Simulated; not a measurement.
# AgCl: which phonons feel the volume

Chlorargyrite (AgCl), cubic, space group Fm3̄m (No. 225), with a = 5.612 Å. Phonons computed with PBE by density-functional perturbation theory on 4 × 4 × 4 wavevectors (a plane-wave cutoff of 420 eV and 8 × 8 × 8 k-points).

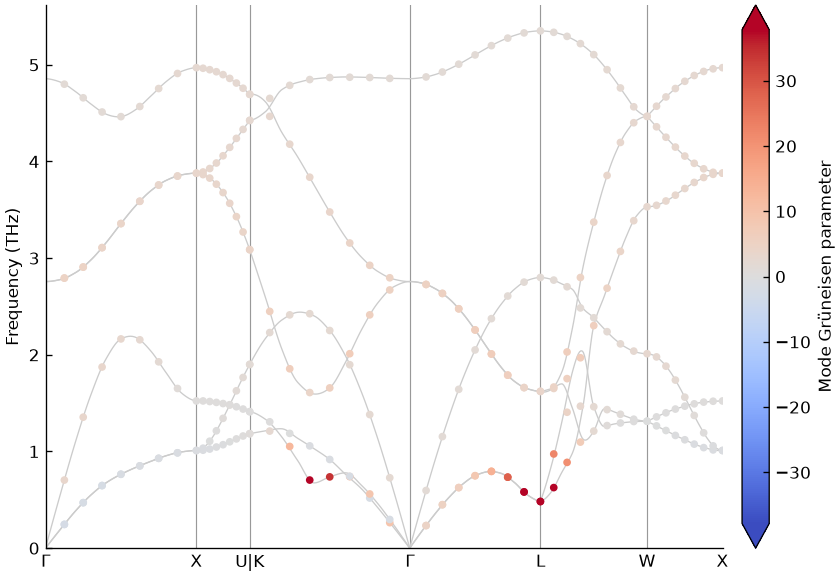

The Grüneisen parameter of a mode, −d ln ω / d ln V, tells how its frequency responds to a change of volume; here it comes from phonons at 98.5 and 101.5 % of the volume. Apart from Γ itself it runs on this path from −2.10 (between Γ and X, about 13 % of the way from Γ, 0.25 THz) to 99.63 (at L, 0.48 THz). 14 % of the points are negative: these modes stiffen as the crystal expands, and where they dominate, at low temperature, they can make it contract on heating.

Cost of the run (DFPT phonons, PBE, AgCl, 2 atoms, k-mesh 8×8×8, cutoff 420 eV, q-mesh 4×4×4): 3.4 min of wall time on 2 threads of Arm Neoverse V1, shared host.
